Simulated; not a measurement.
**C4H6O: a spread of methods and bases**

How do the results and run time of C4H6O respond when the settings are drawn wide?

The runs use an electronic-structure code, Gaussian basis; the settings change from run to run.

### 1 The geometry

The geometry comes from an earlier relaxation with PBE0-D4 in a triple-zeta def2 set; it is a stationary point, not always the lowest conformer.

SMILES `C1=COCC1`, 11 atoms, charge 0, spin multiplicity 1.

Atoms are counted from 1 here; the program's logs count them from 0.

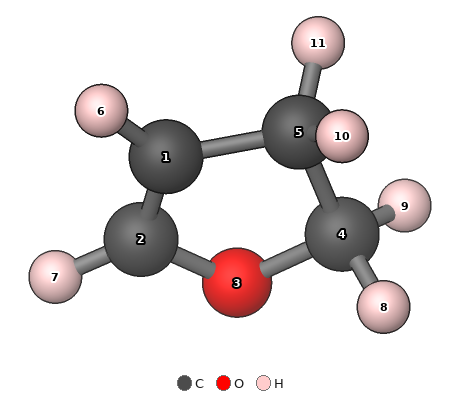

The structure; carbon dark grey, oxygen red, hydrogen pink; atoms are numbered from 1 in the order of the file.

### 2 LC-wPBE/def2-TZVPP

Options: charge +1, multiplicity 2.

Input file in.yaml:

```yaml
crystal:
  periodic: [false, false, false]
  atoms:
    - {symbol: C, position_ang: [0.483514, 0.925887, -0.541541]}
    - {symbol: C, position_ang: [1.010627, 0.729608, 0.659909]}
    - {symbol: O, position_ang: [0.469072, -0.289439, 1.372570]}
    - {symbol: C, position_ang: [-0.424185, -0.978377, 0.478523]}
    - {symbol: C, position_ang: [-0.637418, -0.058796, -0.731589]}
    - {symbol: H, position_ang: [0.766854, 1.700931, -1.236329]}
    - {symbol: H, position_ang: [1.799163, 1.268702, 1.166834]}
    - {symbol: H, position_ang: [0.059852, -1.915790, 0.187012]}
    - {symbol: H, position_ang: [-1.336831, -1.208282, 1.028263]}
    - {symbol: H, position_ang: [-0.576083, -0.612311, -1.671595]}
    - {symbol: H, position_ang: [-1.614564, 0.437846, -0.712036]}
basis:
  gaussian: {orbitals: def2-TZVPP}
total_charge: 1
magnetization: {spin_polarized: true, initial_magnetization: 1}
hamiltonian: {xc: {name: LC-wPBE}}
output: {forces: true}
```

On the command line:

```
$ dft run in.yaml --threads 4 --pin off --events-out ev --progress --plain --max-ram 10444MiB
```

The program printed, cut to the lines that bear on the results:

```text
Functional definition: LC-wPBE
  name "LC-wPBE"
  cite "Vydrov & Scuseria, J. Chem. Phys. 125, 234109 (2006) doi:10.1063/1.2409292"
  cite "Heyd & Scuseria, J. Chem. Phys. 120, 7274 (2004) doi:10.1063/1.1668634"
  cite "Ernzerhof & Perdew, J. Chem. Phys. 109, 3313 (1998) doi:10.1063/1.476928"
  cite "Perdew, Burke & Ernzerhof, Phys. Rev. Lett. 77, 3865 (1996) doi:10.1103/PhysRevLett.77.3865"
  parent pbe
[...]
1225 factors; their error is unknown
379 factors; integrals over basis functions are off by at most 1.7e-5 eV
[...]
mean field -6281.85642714 eV, -230.8539657021 hartree, gradient 6.4e-5 eV, S^2 0.762922; 0 other end points of the search recorded, 0 dependent functions left out
[...]
reference -6281.85642715 eV, -230.8539657024 hartree; 19, 18 occupied and 220, 221 virtual orbitals, 1225 factors
Total energy: -6281.85642715 eV, -230.8539657024 hartree
Atom 0 at     0.483514     0.925887    -0.541541 Å, force    -2.307152    -0.468239    -2.515499 eV/Å
Atom 1 at     1.010627     0.729608     0.659909 Å, force     0.637389    -1.976510     4.429144 eV/Å
Atom 2 at     0.469072    -0.289439     1.372570 Å, force     1.206605     2.211619    -2.245606 eV/Å
Atom 3 at    -0.424185    -0.978377     0.478523 Å, force    -0.927446    -0.300341    -0.374494 eV/Å
Atom 4 at    -0.637418    -0.058796    -0.731589 Å, force     0.964663    -0.031223     0.518476 eV/Å
Atom 5 at     0.766854     1.700931    -1.236329 Å, force     0.102149     0.059199    -0.059607 eV/Å
Atom 6 at     1.799163     1.268702     1.166834 Å, force     0.014887     0.059909     0.073716 eV/Å
Atom 7 at     0.059852    -1.915790     0.187012 Å, force     0.042993     0.110800     0.188765 eV/Å
Atom 8 at    -1.336831    -1.208282     1.028263 Å, force     0.138090     0.018511     0.068702 eV/Å
Atom 9 at    -0.576083    -0.612311    -1.671595 Å, force     0.030578     0.204498    -0.075973 eV/Å
Atom 10 at    -1.614564     0.437846    -0.712036 Å, force     0.097245     0.111776    -0.007624 eV/Å
Dipole moment:     0.040551     0.230383    -0.348497 e Å
```

Run time: 3.7 s. Hardware: 4 threads of Arm Neoverse V2, shared host; peak memory 0.47 GiB.

Largest force 4.892 eV/Å, ⟨S²⟩ 0.763.

### 3 revPBE0/def2-TZVPD

This run has density fitting with def2-universal-jkfit, a grid of angular degree 11, D4 dispersion.

Changes to in.yaml since step 2:

```diff
@@ -15,6 +15,4 @@
 basis:
-  gaussian: {orbitals: def2-TZVPP}
-total_charge: 1
-magnetization: {spin_polarized: true, initial_magnetization: 1}
-hamiltonian: {xc: {name: LC-wPBE}}
+  gaussian: {orbitals: def2-TZVPD, fitting: {mean_field: def2-universal-jkfit}, final_grid: {core_spheres: 5, valence_spheres: 4, degree: 11}}
+hamiltonian: {xc: {name: revPBE0}, dispersion: d4}
 output: {forces: true}
```

Same command.

The program printed, cut to the lines that bear on the results:

```text
Functional definition: revPBE0
  name "revPBE0"
  cite "Zhang & Yang, Phys. Rev. Lett. 80, 890 (1998) doi:10.1103/PhysRevLett.80.890"
  cite "Adamo & Barone, J. Chem. Phys. 110, 6158 (1999) doi:10.1063/1.478522"
  cite "Perdew, Burke & Ernzerhof, Phys. Rev. Lett. 77, 3865 (1996) doi:10.1103/PhysRevLett.77.3865"
[...]
485 factors; integrals over basis functions are off by at most 8.8e-1 eV
[...]
mean field -6291.52390589 eV, -231.2092389935 hartree, gradient 5.6e-5 eV, S^2 0.000000; 0 other end points of the search recorded, 0 dependent functions left out
[...]
reference -6291.52392543 eV, -231.2092397115 hartree; 19, 19 occupied and 223, 223 virtual orbitals, 485 factors
Total energy: -6292.02346286 eV, -231.2275973735 hartree
Atom 0 at     0.483514     0.925887    -0.541541 Å, force     0.062042     0.118857    -0.189166 eV/Å
Atom 1 at     1.010627     0.729608     0.659909 Å, force     0.045149     0.095823    -0.057671 eV/Å
Atom 2 at     0.469072    -0.289439     1.372570 Å, force     0.045336    -0.017695     0.229460 eV/Å
Atom 3 at    -0.424185    -0.978377     0.478523 Å, force    -0.150725    -0.112562    -0.176334 eV/Å
Atom 4 at    -0.637418    -0.058796    -0.731589 Å, force     0.008025    -0.023069     0.145102 eV/Å
Atom 5 at     0.766854     1.700931    -1.236329 Å, force    -0.022328     0.046432    -0.002769 eV/Å
Atom 6 at     1.799163     1.268702     1.166834 Å, force     0.016505    -0.013486     0.053029 eV/Å
Atom 7 at     0.059852    -1.915790     0.187012 Å, force    -0.025511    -0.078650     0.014353 eV/Å
Atom 8 at    -1.336831    -1.208282     1.028263 Å, force     0.024660    -0.017485     0.057380 eV/Å
Atom 9 at    -0.576083    -0.612311    -1.671595 Å, force     0.020007    -0.030430    -0.043513 eV/Å
Atom 10 at    -1.614564     0.437846    -0.712036 Å, force    -0.023160     0.032266    -0.029870 eV/Å
Dipole moment:    -0.116601    -0.017895    -0.210053 e Å
```

It took 1.1 s on 4 threads of Arm Neoverse V2, shared host; peak memory 0.36 GiB.

Largest force 0.258 eV/Å, dipole 1.16 D.

### 4 r2SCANh/def2-TZVP

Options: density fitting with def2-universal-jkfit, D4 dispersion, relativity set to none.

Changes to in.yaml since step 3:

```diff
@@ -15,4 +15,4 @@
 basis:
-  gaussian: {orbitals: def2-TZVPD, fitting: {mean_field: def2-universal-jkfit}, final_grid: {core_spheres: 5, valence_spheres: 4, degree: 11}}
-hamiltonian: {xc: {name: revPBE0}, dispersion: d4}
+  gaussian: {orbitals: def2-TZVP, fitting: {mean_field: def2-universal-jkfit}}
+hamiltonian: {xc: {name: r2SCANh}, dispersion: d4, pseudopotentials: {relativity: none}}
 output: {forces: true}
```

Same command.

The program printed, cut to the lines that bear on the results:

```text
Functional definition: r2SCANh
  name "r2SCANh"
  cite "Bursch, Neugebauer, Ehlert & Grimme, J. Chem. Phys. 156, 134105 (2022) doi:10.1063/5.0086040"
  cite "Furness, Kaplan, Ning, Perdew & Sun, J. Phys. Chem. Lett. 11, 8208 (2020) doi:10.1021/acs.jpclett.0c02405"
  cite "Furness, Kaplan, Ning, Perdew & Sun, J. Phys. Chem. Lett. 11, 9248 (2020) doi:10.1021/acs.jpclett.0c03077"
  parent r2scan
[...]
485 factors; integrals over basis functions are off by at most 8.8e-1 eV
[...]
mean field -6290.37929434 eV, -231.1671752946 hartree, gradient 9.1e-6 eV, S^2 0.000000; 0 other end points of the search recorded, 0 dependent functions left out
[...]
reference -6290.37930446 eV, -231.1671756666 hartree; 19, 19 occupied and 172, 172 virtual orbitals, 485 factors
Total energy: -6290.43154043 eV, -231.1690953033 hartree
Atom 0 at     0.483514     0.925887    -0.541541 Å, force     0.039077     0.066179    -0.074621 eV/Å
Atom 1 at     1.010627     0.729608     0.659909 Å, force     0.125202     0.133144    -0.010018 eV/Å
Atom 2 at     0.469072    -0.289439     1.372570 Å, force     0.073641     0.007870     0.181621 eV/Å
Atom 3 at    -0.424185    -0.978377     0.478523 Å, force    -0.167440    -0.200335    -0.075787 eV/Å
Atom 4 at    -0.637418    -0.058796    -0.731589 Å, force    -0.071027     0.010627    -0.090629 eV/Å
Atom 5 at     0.766854     1.700931    -1.236329 Å, force    -0.019783    -0.043297     0.042498 eV/Å
Atom 6 at     1.799163     1.268702     1.166834 Å, force    -0.051546    -0.039651    -0.014206 eV/Å
Atom 7 at     0.059852    -1.915790     0.187012 Å, force    -0.007767     0.045432     0.019886 eV/Å
Atom 8 at    -1.336831    -1.208282     1.028263 Å, force     0.053787     0.014426    -0.018152 eV/Å
Atom 9 at    -0.576083    -0.612311    -1.671595 Å, force    -0.007154     0.024641     0.041632 eV/Å
Atom 10 at    -1.614564     0.437846    -0.712036 Å, force     0.033010    -0.019036    -0.002223 eV/Å
Dipole moment:    -0.114232    -0.016634    -0.205686 e Å
```

It took 2.5 s on 4 threads of Arm Neoverse V2, shared host; peak memory 0.27 GiB.

Largest force 0.272 eV/Å, dipole 1.13 D.

### 5 wB97/def2-SVP

This run has high accuracy, the search for lower states set to off.

Changes to in.yaml since step 4:

```diff
@@ -15,4 +15,5 @@
 basis:
-  gaussian: {orbitals: def2-TZVP, fitting: {mean_field: def2-universal-jkfit}}
-hamiltonian: {xc: {name: r2SCANh}, dispersion: d4, pseudopotentials: {relativity: none}}
-output: {forces: true}
+  gaussian: {orbitals: def2-SVP}
+hamiltonian: {xc: {name: wB97}}
+accuracy: high
+scf: {lower_state_search: off}
```

The command is unchanged.

The program printed, cut to the lines that bear on the results:

```text
Functional definition: wB97
  name "wB97"
  cite "Chai & Head-Gordon, J. Chem. Phys. 128, 084106 (2008) doi:10.1063/1.2834918"
  cite "Becke, J. Chem. Phys. 107, 8554 (1997) doi:10.1063/1.475007"
[...]
  # The coefficients of nought are those of the uniform gas.
[...]
      + integral(e_c_pw_opposite_spin*poly(b97_u_opposite, 1, cos1, cos2, cos3, cos4))
[...]
2469 factors; integrals over basis functions are off by at most 3.4e-9 eV
542 factors; integrals over basis functions are off by at most 2.3e-9 eV
[...]
mean field -6286.07598633 eV, -231.0090316424 hartree, gradient 3.8e-8 eV, S^2 0.000000; 0 other end points of the search recorded, 0 dependent functions left out
reference -6286.07598545 eV, -231.0090316099 hartree; 19, 19 occupied and 81, 81 virtual orbitals, 2469 factors
Total energy: -6286.07598545 eV, -231.0090316099 hartree
Checks for a lower state left out: stability, starts, cluster_reference, orbital_swaps, neighbouring_geometries, increment
```

Wall time 4.6 s (4 threads of Arm Neoverse V2, shared host); peak memory 0.33 GiB.

### 6 revPBE/aug-cc-pVDZ

Options: density fitting with cc-pVTZ-jkfit, high accuracy.

Changes to in.yaml since step 5:

```diff
@@ -15,5 +15,5 @@
 basis:
-  gaussian: {orbitals: def2-SVP}
-hamiltonian: {xc: {name: wB97}}
+  gaussian: {orbitals: aug-cc-pVDZ, fitting: {mean_field: cc-pVTZ-jkfit}}
+hamiltonian: {xc: {name: revPBE}}
 accuracy: high
-scf: {lower_state_search: off}
+output: {forces: true}
```

The command is unchanged.

The program printed, cut to the lines that bear on the results:

```text
Functional definition: revPBE
  name "revPBE"
  cite "Zhang & Yang, Phys. Rev. Lett. 80, 890 (1998) doi:10.1103/PhysRevLett.80.890"
  cite "Perdew, Burke & Ernzerhof, Phys. Rev. Lett. 77, 3865 (1996) doi:10.1103/PhysRevLett.77.3865"
[...]
575 factors; integrals over basis functions are off by at most 1.6e-1 eV
[...]
mean field -6290.86170715 eV, -231.1849036384 hartree, gradient 2.2e-8 eV, S^2 0.000000; 0 other end points of the search recorded, 0 dependent functions left out
[...]
reference -6290.86171838 eV, -231.1849040512 hartree; 19, 19 occupied and 150, 150 virtual orbitals, 575 factors
Total energy: -6290.86171838 eV, -231.1849040512 hartree
Atom 0 at     0.483514     0.925887    -0.541541 Å, force    -0.266002     0.237002    -0.929526 eV/Å
Atom 1 at     1.010627     0.729608     0.659909 Å, force     0.638221     0.340136     0.529285 eV/Å
Atom 2 at     0.469072    -0.289439     1.372570 Å, force     0.194484    -0.363318     1.193126 eV/Å
Atom 3 at    -0.424185    -0.978377     0.478523 Å, force    -0.354305    -0.264190    -0.289494 eV/Å
Atom 4 at    -0.637418    -0.058796    -0.731589 Å, force    -0.103069    -0.017323    -0.130528 eV/Å
Atom 5 at     0.766854     1.700931    -1.236329 Å, force     0.133300     0.388006    -0.354720 eV/Å
Atom 6 at     1.799163     1.268702     1.166834 Å, force     0.379895     0.260330     0.260872 eV/Å
Atom 7 at     0.059852    -1.915790     0.187012 Å, force     0.219169    -0.447864    -0.109453 eV/Å
Atom 8 at    -1.336831    -1.208282     1.028263 Å, force    -0.403381    -0.116309     0.269910 eV/Å
Atom 9 at    -0.576083    -0.612311    -1.671595 Å, force     0.008694    -0.232323    -0.427734 eV/Å
Atom 10 at    -1.614564     0.437846    -0.712036 Å, force    -0.447006     0.215853    -0.011737 eV/Å
Dipole moment:    -0.120469    -0.025779    -0.194581 e Å
```

Wall time 2.8 s (4 threads of Arm Neoverse V2, shared host).

Largest force 1.262 eV/Å, dipole 1.11 D.

[end of part 1 of 2]
